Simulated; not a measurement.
# Al2O3: a test of stability by relaxation

The task, for Al2O3: break the symmetry and see whether a relaxation comes back.

Program: an electronic-structure code. Level of theory: DFT LDA, scalar-relativistic, plane waves, PAW. These are calculated values, not measurements.

1 further run of the same task is left out (set aside as unsound or not needed).

## Step 1: The structure to begin with

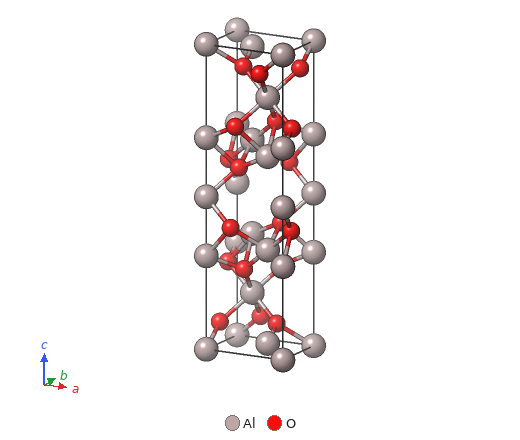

The starting structure, seen slightly off an axis (aluminium light grey, oxygen red). Atoms on the faces are drawn again on the opposite ones. The cell drawn here is the conventional one.

Coordinates:

```
Al O
1.0
     2.38566    1.37736    4.43090
    -2.38566    1.37736    4.43090
     0.00000   -2.75473    4.43090
Al O
4 6
Direct
  0.00000 0.00000 0.00000
  0.50000 0.50000 0.50000
  0.69367 0.69367 0.69367
  0.30633 0.30633 0.30633
  0.39552 0.10868 0.72085
  0.89132 0.27915 0.60448
  0.27915 0.60448 0.89132
  0.72085 0.39552 0.10868
  0.10868 0.72085 0.39552
  0.60448 0.89132 0.27915
```

It goes back to an entry of the Materials Project, which need not be the stable form.

It is the result of an earlier relaxation at this level (volume 8.74 Å³/atom; gap on the mesh: 6.18 eV).

## Step 2: Zero of the scan

input.yaml

```yaml
crystal:
  lattice:
    - [2.3856645401, 1.3773640644, 4.4309001691]
    - [-2.3856645401, 1.3773640644, 4.4309001691]
    - [0.0, -2.7547281288, 4.4309001691]
  atoms:
    - { symbol: Al, position: [0.0, 0.0, 0.0] }
    - { symbol: Al, position: [0.5, 0.5, 0.5] }
    - { symbol: Al, position: [0.6936681845, 0.6936681845, 0.6936681845] }
    - { symbol: Al, position: [0.3063318155, 0.3063318155, 0.3063318155] }
    - { symbol: O, position: [0.3955187887, 0.108682904, 0.7208539101] }
    - { symbol: O, position: [0.891317096, 0.2791460899, 0.6044812113] }
    - { symbol: O, position: [0.2791460899, 0.6044812113, 0.891317096] }
    - { symbol: O, position: [0.7208539101, 0.3955187887, 0.108682904] }
    - { symbol: O, position: [0.108682904, 0.7208539101, 0.3955187887] }
    - { symbol: O, position: [0.6044812113, 0.891317096, 0.2791460899] }
basis:
  ecutwfc: 420
kpoints:
  mp_grid: { grid: [6, 6, 6] }
hamiltonian:
  xc: lda
scf:
  occupations: { method: gaussian, width: 0.05 }
output:
  forces: true
  stress: true
  eigenvalues: true
  write_density: true
  write_potential: true
  elf: true
  volumetric_format: npy
```

Command:

```sh
> dft run input.yaml --threads 2 --pin off --max-ram 5120MiB --backend cpu --events-out ev --progress --plain --runs-dir out
```

The log of the run:

```text
Warning: RAYON_NUM_THREADS=2 ignored (pool sized by the plan → 2); use --threads N
Engine: dft, x86_64-unknown-linux-gnu
Pseudopotentials: kind: paw
Pseudopotential: Al, paw, valence charge 3, recommended cutoff 420 eV (normal), Al.paw
Pseudopotential: O, paw, valence charge 6, recommended cutoff 420 eV (normal), O.paw
Functional definition: SPW92
  exchange = slater_x
  correlation = pw_c
Crystal: 10 atoms, lattice volume = 87.358 Å³
Basis set: ecut = 420 eV, 1689 PW (Γ)
Bands: 34, of which v1, the nominal top of the filled ones, is band 24 counted from 1 (23 counted from 0)
Symmetry: 6 space group operations
Space group: R-3 (ITA 148), of the structure as read, at distance tolerance 4.4e-5 Å
k-points: 40 of 216
Non-local potential: Al, projectors of the file, l = 0: 2, l = 1: 2, l = 2: 1
Non-local potential: O, projectors of the file, l = 0: 2, l = 1: 2, l = 2: 1
PAW form: soft (Blöchl's): semilocal exchange-correlation on the pseudo side does not see the compensation charge
PAW frozen core: Al, regenerated for the run's functional, and the local potential with it (the file was generated under x = pbe(κ = 0.804, μ = 0.2195149727645171), c = pbe(β = 0.06672455060314922))
PAW frozen core: O, regenerated for the run's functional, and the local potential with it (the file was generated under x = pbe(κ = 0.804, μ = 0.2195149727645171), c = pbe(β = 0.06672455060314922))
PAW one-centre angular grid: Al, 110 points (default); XC on 64 Gauss nodes
PAW one-centre angular grid: O, 110 points (default); XC on 64 Gauss nodes
Initial density: superposition of atomic densities (neutral atoms: chi_scale 0, normalization atom), corrected by the library's trained network
Initial wavefunctions: pseudopotential atomic-orbital guess
Functional: x = slater, c = lda
SCF iter   1: F=—  HF=-5399.102696 eV  |F-HF|=—  |Δ(HF+E_count)|=         —  Δρ=1.67e-2  dr2=2.11e-1  ethr=1.77e-3  ⟨swp⟩=7.4  Hψ=7333  notcnv=0  defer=16
preconditioner: auto → Resta (q_TF=auto, 2.469 Å⁻¹)  ε∞=3.6  [insulator: Δε(μ)=6.025 eV  Ē_g=17.207 eV  σ=0.050 eV  W_gap=1.00  n_scr=20 (ndim 8)  ℏωp=27.5 eV  f_vac=0.003  D(μ)=0.00/eV (n_scr^D=0)  ε∞_Penn≈3.6]
SCF iter   2: F=—  HF=-5399.038503 eV  |F-HF|=—  |Δ(HF+E_count)|=   6.42e-2  Δρ=3.90e-3  dr2=5.70e-3  ethr=4.40e-4  ⟨swp⟩=2.6  Hψ=2689  notcnv=0  defer=157
SCF iter   3: F=—  HF=-5399.036872 eV  |F-HF|=—  |Δ(HF+E_count)|=   1.63e-3  Δρ=1.90e-3  dr2=1.80e-3  ethr=1.19e-5  ⟨swp⟩=2.0  Hψ=1714  notcnv=0  defer=157
SCF iter   4: F=—  HF=-5399.036252 eV  |F-HF|=—  |Δ(HF+E_count)|=   6.20e-4  Δρ=1.51e-4  dr2=1.77e-5  ethr=3.75e-6  ⟨swp⟩=2.0  Hψ=2043  notcnv=0  defer=157
SCF iter   5: F=—  HF=-5399.036253 eV  |F-HF|=—  |Δ(HF+E_count)|=   5.58e-7  Δρ=2.57e-5  dr2=4.18e-7  ethr=3.70e-8  ⟨swp⟩=2.2  Hψ=1937  notcnv=0  defer=157
SCF iter   6: F=-5399.036253 eV  HF=-5399.036253 eV  |F-HF|=7.47e-9  |Δ(HF+E_count)|=   3.78e-8  Δρ=4.89e-6  dr2=2.22e-8  ethr=2.08e-10  ⟨swp⟩=15.8  Hψ=10383  notcnv=0
SCF 1 converged in 6 iterations: F = -5399.036253 eV  dr2 = 2.22e-8
SCF converged after 6 iterations
Free energy (F): -5399.036253 eV
Harris-Foulkes:  -5399.036253 eV  (|F-HF|=7.47e-9)
Internal energy: -5399.036253 eV  (E = F + TS)
E sigma→0 (E₀):  -5399.036253 eV
Fermi energy:    9.941312 eV
--- Per-component energies (eV) ---
  E_band       = 27.566705
  E_kinetic    = 1179.538713
  E_local      = -2122.455161  (includes V_loc(G=0)·N_el)
  E_nonlocal   = 339.326528
  E_hartree    = 783.104694
  E_xc         = -604.825033
  E_vxc        = -692.894054  (∫ρ·V_xc dr)
  E_paw        = -2660.790143  (= ΣΔE_a)
  E_vpaw       = -242.175760  (= ΣTr[D̂ρ^β])
  E_aug_tail   = 0.015416  (compensation charges beyond the density's cutoff)
  E_ewald      = -2313.755663
  E_core_change = 0.804395  (= ΣΔE_core)
  E_smearing   = -0.000000  (= −TS)
  E_closure    = 0.000000  (closes the sum)
  Σ components = -5399.036253   (vs F -5399.036253, Δ=0.00e0)
--- Forces (eV/Å), atoms counted from 1 ---
  atom   1  Al     0.00000000     0.00000000    -0.00000000
  atom   2  Al     0.00000000     0.00000000     0.00000000
  atom   3  Al     0.00000000    -0.00000000     0.00014240
  atom   4  Al    -0.00000000     0.00000000    -0.00014240
  atom   5  O     -0.00054921     0.00000724    -0.00002194
  atom   6  O     -0.00028087    -0.00047201     0.00002194
  atom   7  O     -0.00026834     0.00047925     0.00002194
  atom   8  O      0.00026834    -0.00047925    -0.00002194
  atom   9  O      0.00028087     0.00047201    -0.00002194
  atom  10  O      0.00054921    -0.00000724     0.00002194
  max |Σ_I F_I| component: 4.55e-18 eV/Å
--- Stress (GPa, compression-positive) ---
       -0.010369      -0.000000      -0.000000
        0.000000      -0.010369      -0.000000
       -0.000000      -0.000000      -0.009279
  P = ⅓ Tr σ = -0.0100 GPa (-0.100 kbar)
--- Band table (eV; the first three rows and the last of 40) ---
  k-point 0: bands = ["-12.2628", "-9.7229", "-9.3585", "-9.3585", "-9.3370", "-9.3370", "0.0822", "1.2495", "1.6269", "1.6269", "1.9097", "2.2434", "2.2434", "3.7217", "3.9586", "5.4218", "5.4218", "5.8399", "5.8399", "6.0619", "6.0619", "6.8149", "6.8363", "6.8363", "13.0296", "15.8063", "17.6986", "18.4434", "18.5554", "18.5554", "19.1985", "19.4922", "19.4922", "20.0997"]
  k-point 1: bands = ["-12.1190", "-9.8022", "-9.5847", "-9.5325", "-9.2517", "-9.2026", "0.1693", "1.0450", "1.4315", "1.5752", "2.0797", "2.5893", "2.7139", "4.0690", "4.4042", "5.0146", "5.2063", "5.6646", "5.7795", "5.8742", "5.9321", "6.5118", "6.7881", "6.8401", "13.6234", "16.2057", "17.1947", "17.9422", "18.2936", "18.5775", "19.0703", "19.4151", "19.8106", "20.1715"]
  k-point 2: bands = ["-11.7136", "-10.3412", "-9.6843", "-9.5626", "-9.2537", "-9.1673", "0.3504", "0.6943", "1.6530", "1.8017", "2.1480", "3.1739", "3.6233", "4.2711", "4.4222", "4.5361", "5.0929", "5.1483", "5.4989", "5.7648", "5.9618", "6.2069", "6.6691", "6.7278", "14.8568", "16.4993", "16.6979", "17.2042", "17.9373", "18.4489", "18.7366", "19.0803", "19.4910", "19.9187"]
  k-point 39: bands = ["-11.8302", "-10.4387", "-9.4408", "-9.4408", "-9.2756", "-9.2756", "0.7105", "1.4271", "2.2117", "2.2117", "2.3694", "2.3694", "2.9483", "3.6827", "3.8624", "4.7732", "4.8543", "4.8543", "5.4016", "5.4016", "6.0273", "6.0273", "6.7815", "6.7815", "15.1749", "15.2296", "17.4186", "18.2122", "19.2390", "19.2680", "19.2680", "19.5076", "19.6128", "19.6128"]
```

It took 2.7 s on 2 threads of Intel Xeon Platinum 8488C (Sapphire Rapids), shared host; peak memory 0.44 GiB.

Axes a, b and c in the maps are those of this run's conventional cell (a, b, c = 4.771, 4.771, 13.293 Å).

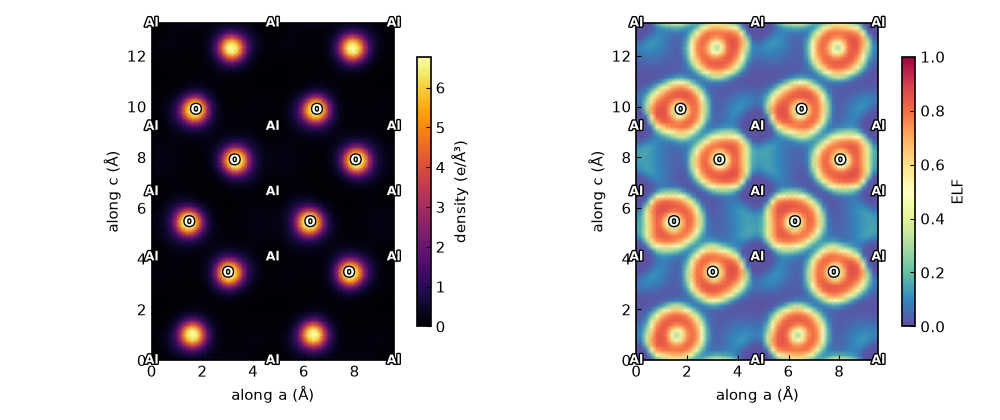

Density (left) and ELF (right) in a lattice plane of the grid's cell (edges 4.77 and 13.29 Å, at 0.000 of the third edge), which holds Al and O. Only atoms in the plane are labelled; the density scale stops at 6.78 e/Å³. Both are smooth fields of the valence electrons: close to the nuclei they are not physical.

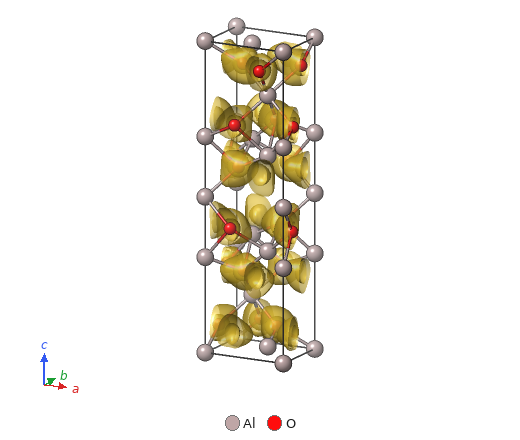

Surface of ELF = 0.78, drawn in one cell.

The highest ELF values outside the cores: 0.86 on the O–Al line, 0.7 Å from O; 0.84 in the shell around O, 0.7 Å from O.

The reference gives a free energy of -5399.0363 eV, pressure -0.01 GPa, largest force 0.001 eV/Å and gap on the mesh 6.18 eV.

## Step 3: Breaking the symmetry

Atom 4 moved 0.45 Å. Displacements in the unstrained cell, with the mean shift removed:

```
atom  ux (Å)  uy (Å)  uz (Å)
 Al1  -0.015  -0.041  -0.010
 Al2  -0.015  -0.041  -0.010
 Al3  -0.015  -0.041  -0.010
 Al4   0.138   0.370   0.088
  O5  -0.015  -0.041  -0.010
  O6  -0.015  -0.041  -0.010
  O7  -0.015  -0.041  -0.010
  O8  -0.015  -0.041  -0.010
  O9  -0.015  -0.041  -0.010
 O10  -0.015  -0.041  -0.010
```

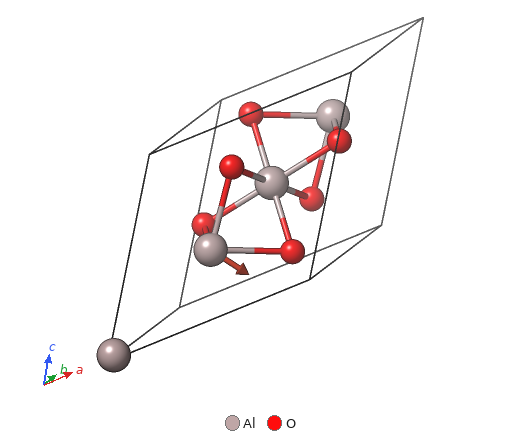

The displacements as arrows, enlarged. Each atom of the cell is drawn once.

## Step 4: The disturbed cell, one point

input.yaml

```yaml
crystal:
  lattice:
    - [2.3856645401, 1.3773640644, 4.4309001691]
    - [-2.3856645401, 1.3773640644, 4.4309001691]
    - [0.0, -2.7547281288, 4.4309001691]
  atoms:
    - { symbol: Al, position: [-0.0089298535, -0.0025044921, 0.0092244128] }
    - { symbol: Al, position: [0.4910701465, 0.4974955079, 0.5092244128] }
    - { symbol: Al, position: [0.684738331, 0.6911636924, 0.7028925973] }
    - { symbol: Al, position: [0.386700497, 0.3288722447, 0.2233121001] }
    - { symbol: O, position: [0.3865889352, 0.1061784119, 0.7300783229] }
    - { symbol: O, position: [0.8823872425, 0.2766415978, 0.6137056241] }
    - { symbol: O, position: [0.2702162364, 0.6019767192, 0.9005415088] }
    - { symbol: O, position: [0.7119240566, 0.3930142966, 0.1179073168] }
    - { symbol: O, position: [0.0997530505, 0.718349418, 0.4047432015] }
    - { symbol: O, position: [0.5955513578, 0.8888126039, 0.2883705027] }
basis:
  ecutwfc: 420
kpoints:
  mp_grid: { grid: [6, 6, 6] }
hamiltonian:
  xc: lda
scf:
  occupations: { method: gaussian, width: 0.05 }
output:
  forces: true
  stress: true
  eigenvalues: true
  write_density: true
  write_potential: true
  elf: true
  volumetric_format: npy
```

Command:

```sh
> dft run input.yaml --threads 2 --pin off --max-ram 5120MiB --backend cpu --events-out ev --progress --plain --runs-dir out
```

The log of the run:

```text
Warning: RAYON_NUM_THREADS=2 ignored (pool sized by the plan → 2); use --threads N
[... 7 set-up lines as earlier in the session ...]
Crystal: 10 atoms, lattice volume = 87.358 Å³
Basis set: ecut = 420 eV, 1689 PW (Γ)
Bands: 34, of which v1, the nominal top of the filled ones, is band 24 counted from 1 (23 counted from 0)
Symmetry: 1 space group operations
Space group: P1 (ITA 1), of the structure as read, at distance tolerance 4.4e-5 Å
k-points: 112 of 216 (time reversal used)
[... 10 set-up lines as earlier in the session ...]
SCF iter   1: F=—  HF=-5396.946633 eV  |F-HF|=—  |Δ(HF+E_count)|=         —  Δρ=1.69e-2  dr2=2.15e-1  ethr=1.77e-3  ⟨swp⟩=7.3  Hψ=20784  notcnv=0  defer=66
preconditioner: auto → Resta (q_TF=auto, 2.469 Å⁻¹)  ε∞=3.6  [insulator: Δε(μ)=5.453 eV  Ē_g=17.135 eV  σ=0.050 eV  W_gap=1.00  n_scr=20 (ndim 8)  ℏωp=27.5 eV  f_vac=0.005  D(μ)=0.00/eV (n_scr^D=0)  ε∞_Penn≈3.6]
SCF iter   2: F=—  HF=-5396.880791 eV  |F-HF|=—  |Δ(HF+E_count)|=   6.58e-2  Δρ=4.02e-3  dr2=6.35e-3  ethr=4.48e-4  ⟨swp⟩=2.7  Hψ=7727  notcnv=0  defer=331
SCF iter   3: F=—  HF=-5396.878981 eV  |F-HF|=—  |Δ(HF+E_count)|=   1.81e-3  Δρ=1.94e-3  dr2=1.97e-3  ethr=1.32e-5  ⟨swp⟩=2.3  Hψ=5218  notcnv=0  defer=331
SCF iter   4: F=—  HF=-5396.878362 eV  |F-HF|=—  |Δ(HF+E_count)|=   6.19e-4  Δρ=6.15e-4  dr2=2.37e-4  ethr=4.10e-6  ⟨swp⟩=2.9  Hψ=6163  notcnv=0  defer=331
SCF iter   5: F=—  HF=-5396.878303 eV  |F-HF|=—  |Δ(HF+E_count)|=   5.90e-5  Δρ=1.26e-4  dr2=1.02e-5  ethr=4.94e-7  ⟨swp⟩=2.1  Hψ=5447  notcnv=0  defer=331
SCF iter   6: F=—  HF=-5396.878303 eV  |F-HF|=—  |Δ(HF+E_count)|=   5.67e-7  Δρ=5.48e-5  dr2=1.82e-6  ethr=2.13e-8  ⟨swp⟩=2.0  Hψ=5313  notcnv=0  defer=331
SCF iter   7: F=—  HF=-5396.878303 eV  |F-HF|=—  |Δ(HF+E_count)|=   3.78e-7  Δρ=1.51e-5  dr2=1.25e-7  ethr=3.79e-9  ⟨swp⟩=2.2  Hψ=5536  notcnv=0  defer=331
SCF iter   8: F=-5396.878303 eV  HF=-5396.878303 eV  |F-HF|=2.36e-10  |Δ(HF+E_count)|=   7.64e-9  Δρ=3.20e-6  dr2=9.87e-9  ethr=2.08e-10  ⟨swp⟩=16.2  Hψ=26436  notcnv=0
SCF 1 converged in 8 iterations: F = -5396.878303 eV  dr2 = 9.87e-9
SCF converged after 8 iterations
Free energy (F): -5396.878303 eV
Harris-Foulkes:  -5396.878303 eV  (|F-HF|=2.36e-10)
Internal energy: -5396.878303 eV  (E = F + TS)
E sigma→0 (E₀):  -5396.878303 eV
Fermi energy:    10.096754 eV
--- Per-component energies (eV) ---
  E_band       = 22.313062
  E_kinetic    = 1183.723161
  E_local      = -2145.141068  (includes V_loc(G=0)·N_el)
  E_nonlocal   = 341.512555
  E_hartree    = 789.681968
  E_xc         = -605.617464
  E_vxc        = -693.737611  (∫ρ·V_xc dr)
  E_paw        = -2662.070967  (= ΣΔE_a)
  E_vpaw       = -243.423626  (= ΣTr[D̂ρ^β])
  E_aug_tail   = 0.015455  (compensation charges beyond the density's cutoff)
  E_ewald      = -2299.786337
  E_core_change = 0.804395  (= ΣΔE_core)
  E_smearing   = -0.000000  (= −TS)
  E_closure    = -0.000000  (closes the sum)
  Σ components = -5396.878303   (vs F -5396.878303, Δ=0.00e0)
--- Forces (eV/Å), atoms counted from 1 ---
  atom   1  Al     1.43609974     1.52556343    -0.28516230
  atom   2  Al     0.12000242    -0.48854172     0.56681830
  atom   3  Al     0.18060749     2.51761021    -0.05867153
  atom   4  Al    -1.75216732    -9.55375458    -2.87402429
  atom   5  O      0.40767692     0.05323032     0.31775722
  atom   6  O     -0.51392716    -0.18666029     0.39749657
  atom   7  O     -1.71194448     2.54480961    -1.33438139
  atom   8  O      1.38447231     2.30910826     2.84443316
  atom   9  O      0.21559864     0.60272040     0.23083520
  atom  10  O      0.23357324     0.67592340     0.19487791
  max |Σ_I F_I| component: 2.11e-5 eV/Å
--- Stress (GPa, compression-positive) ---
        7.179847      -1.132788       5.493745
       -1.132787      10.451675       1.482419
        5.493743       1.482420       9.892866
  P = ⅓ Tr σ = 9.1748 GPa (91.748 kbar)
--- Band table (eV; the first three rows and the last of 112) ---
  k-point 0: bands = ["-12.7325", "-10.7625", "-9.8883", "-9.4838", "-8.9967", "-8.4575", "-0.2503", "0.9043", "1.0667", "1.3648", "1.7641", "2.2247", "2.6495", "3.5838", "3.9140", "4.8672", "5.2516", "5.5464", "5.6870", "6.0288", "6.1962", "6.9000", "7.1087", "7.2956", "12.8979", "15.5504", "17.3094", "18.0207", "18.3254", "18.5273", "19.0246", "19.4577", "19.5845", "19.9109"]
  k-point 1: bands = ["-12.6148", "-10.8047", "-9.9943", "-9.4990", "-9.0536", "-8.4703", "-0.1541", "0.8384", "1.0723", "1.1916", "1.9611", "2.4790", "2.9549", "3.9056", "4.1416", "4.6744", "5.1276", "5.3614", "5.5894", "5.8521", "6.0799", "6.6350", "6.9874", "7.2877", "13.4969", "15.9404", "16.8459", "17.8849", "18.1051", "18.2012", "18.8005", "19.1932", "19.7812", "20.2562"]
  k-point 2: bands = ["-12.3149", "-10.9552", "-10.2235", "-9.5258", "-9.1518", "-8.4940", "0.0098", "0.6497", "1.1945", "1.5250", "2.0371", "2.9933", "3.4682", "3.9597", "4.3319", "4.5610", "4.7287", "4.8877", "5.6008", "5.7788", "5.9762", "6.3675", "6.7000", "7.2590", "14.7375", "16.1586", "16.4479", "17.1201", "17.6503", "18.0396", "18.5796", "18.9685", "19.4885", "19.8390"]
  k-point 111: bands = ["-12.4083", "-11.0386", "-9.9393", "-9.7181", "-9.0155", "-8.5199", "0.4944", "1.0013", "1.5573", "1.7091", "2.3227", "2.5912", "3.1537", "3.2365", "3.7689", "4.2469", "4.6883", "5.0230", "5.3237", "5.6697", "6.0076", "6.2699", "6.8382", "7.1203", "14.9167", "15.1745", "17.2140", "18.2375", "18.4565", "18.7176", "18.9587", "19.3424", "19.4570", "20.0606"]
```

It took 14 s on 2 threads of Intel Xeon Platinum 8488C (Sapphire Rapids), shared host; peak memory 0.56 GiB.

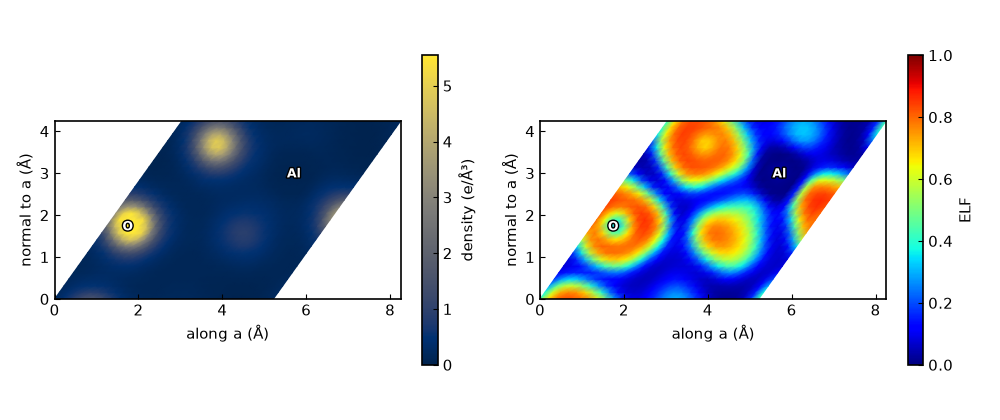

Density (left) and ELF (right) in a lattice plane of the grid's cell (edges 5.22 and 5.22 Å, at 0.691 of the third edge), which holds Al and O. Only atoms in the plane are labelled; the density scale stops at 5.55 e/Å³. Both are smooth fields of the valence electrons: close to the nuclei they are not physical.

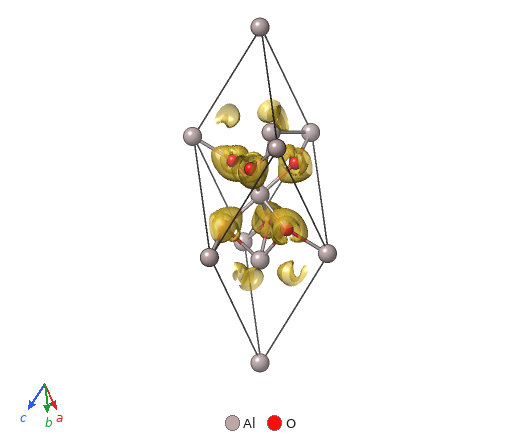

Surface of ELF = 0.81, drawn in one cell.

The highest ELF values outside the cores: 0.87 beside O, off the lines to its neighbours, 0.7 Å from O; 0.87 on the O–Al line, 0.6 Å from O; 0.85 in the shell around O, 0.7 Å from O.

[end of part 1 of 3]
